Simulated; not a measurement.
# Neighbours in Ti₃AlN, shell by shell

Ti₃AlN in the cubic space group Pm3̄m, with a = 4.086 Å. The picture shows the structure after relaxing cell and atoms with PBEsol.

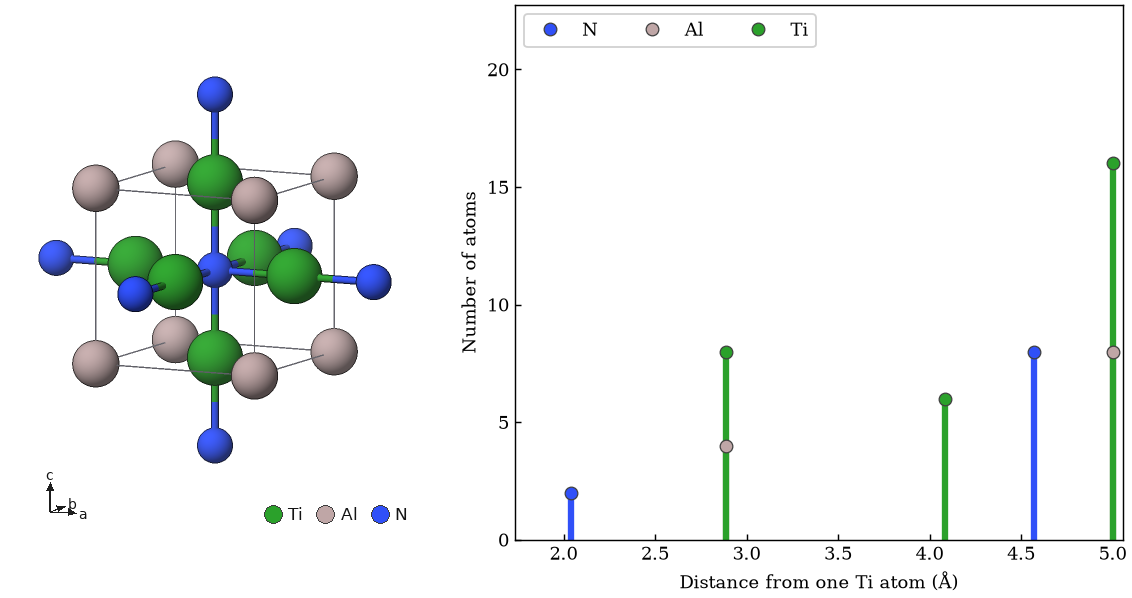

Counting outward from one Ti, the atoms come in shells: 2 N at 2.04 Å, 4 Al at 2.89 Å, 8 Ti at 2.89 Å and 6 Ti at 4.09 Å. A pair distribution function has its peaks at these distances, each broadened by the atoms' motion. The nearest other Ti atoms lie 2.89 Å away, 1.41 times as far as the first shell.

| distance (Å) | element | atoms |
| --- | --- | --- |
| 2.043 | N | 2 |
| 2.889 | Al | 4 |
| 2.889 | Ti | 8 |
| 4.086 | Ti | 6 |
| 4.568 | N | 8 |
| 5.004 | Al | 8 |
| 5.004 | Ti | 16 |

Whether Ti₃AlN takes this structure at room conditions isn't tested here.

Run time: 7.9 s on 4 threads of Arm Neoverse V1, shared host (cell relaxation, PBEsol, Ti3AlN, 5 atoms, k-mesh 10×10×10, cutoff 420 eV).
